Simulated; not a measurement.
## Na₂N₂H₄: single-point calculation

- system: Na₂N₂H₄ ((NaNH2)2 ring)
- method: RHF-MP2, frozen core/def2-TZVP

The geometry comes from this level: PBE0-D4/def2-SVP.

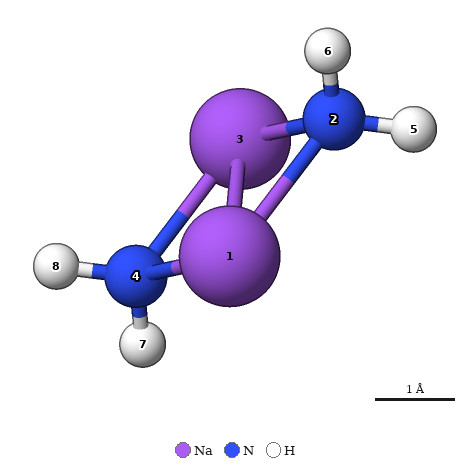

Figure 1. The structure (ball-and-stick view, seen at a tilt; atoms are numbered from 1 in the order of the input). Sticks mark near contacts. Bond lengths as drawn: H–N 1.02 Å, Na–Na 2.85 Å and N–Na 2.26 Å.

**The input**
```yaml
crystal:
  periodic: [false, false, false]
  atoms:
    - {symbol: Na, position_ang: [-0.763703, -1.024437, -0.625614]}
    - {symbol: N, position_ang: [-1.132394, 0.020142, 1.349350]}
    - {symbol: Na, position_ang: [0.762471, 1.026011, 0.624561]}
    - {symbol: N, position_ang: [1.132177, -0.019862, -1.349531]}
    - {symbol: H, position_ang: [-1.113170, -0.523737, 2.217902]}
    - {symbol: H, position_ang: [-1.983413, 0.577617, 1.473934]}
    - {symbol: H, position_ang: [1.982793, -0.578509, -1.471696]}
    - {symbol: H, position_ang: [1.115240, 0.522784, -2.218887]}
basis:
  gaussian: {orbitals: def2-TZVP, initial_orbitals: start.molden}
correlation: {method: mp2}
scf: {omitted_lower_state_checks: [starts]}
output: {orbitals: {seedname: orbitals}}
```

Run as:
```bash
dft run in.yaml --threads 4 --pin off --events-out ev --progress --plain --max-ram 3916MiB
```

**Output**
```
Functional definition: HF
  name "HF"
  cite "Fock, Z. Phys. 61, 126 (1930) doi:10.1007/BF01340294"
  parent pbe
  exchange = exact_x
  correlation = 0
these checks for a lower state are left out or cut short: starts
1168 factors; integrals over basis functions are off by at most 1.4e-3 eV
mean field evaluation 1: about -11836.9420 eV, gradient 2.2e1 eV
mean field evaluation 2: about -11837.3236 eV, gradient 5.1e-1 eV
mean field evaluation 4: about -11837.3547 eV, gradient 8.3e-3 eV
mean field -11837.35466318 eV, -435.0147602247 hartree, gradient 8.1e-6 eV, S^2 0.000000; 0 other end points of the search recorded, 0 dependent functions left out
4 core orbitals not correlated: weight in the atoms' cores, before any rotation towards them, 1.000 or more for the frozen orbitals, at most 0.000 for the correlated occupied ones
reference -11837.35466318 eV, -435.0147602247 hartree; 16, 16 occupied and 130, 130 virtual orbitals, 1168 factors
second order -21.91872028 eV of doubles, -0.00000000 eV of singles
Total energy: -11859.27338346 eV, -435.8202583378 hartree
Checks for a lower state left out: starts
```

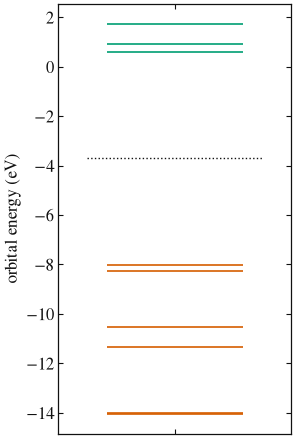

Figure 2. Orbital energies near the frontier; the dotted line parts filled from empty levels, and levels within 0.02 eV of each other stand side by side. Highest filled −8.01 eV, lowest empty 0.59 eV, 8.60 eV apart.

**Key numbers**

| quantity | value |
| --- | --- |
| outcome | converged |
| total energy | −11859.2734 eV |
| mean-field energy | −11837.3547 eV |
| SCF solution under orbital rotations | stable |
| HOMO | −8.01 eV |
| LUMO | 0.59 eV |
| hardware | 4 threads of AMD EPYC, 23 GiB of memory available, shared host |
| wall time | 0.85 s (CPU time 2.8 s) |
| peak memory | 0.26 GiB |
